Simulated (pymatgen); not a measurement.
# Li₂Ca in two crystal structures

Li₂Ca is shown here in two structures: cubic Fd3̄m with a = 8.856 Å, and hexagonal P6₃/mmc with a = 6.268 Å and c = 10.219 Å. Both are simulations from the crystal structure: X-rays of 1.39222 Å, from 10° to 55°, kinematic theory, B factors of 0.5 to 0.6 Å². Lines under 1 % of the strongest are left out.

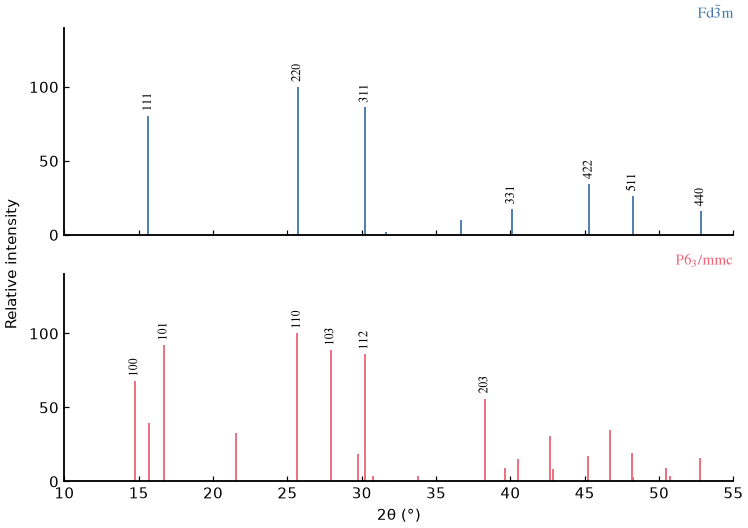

A line at 16.70° (92 %) points to P6₃/mmc: Fd3̄m has none within 0.6° of it. Both take about 28.9 Å³ an atom, so the density would hardly tell them apart. The simulation doesn't tell which of the two is stable.

Measured cost of the runs behind these results (pymatgen, X-ray powder pattern, Li2Ca): 2 runs, 1.2 to 1.4 s each, on 1 thread of Arm Neoverse V2, shared host.
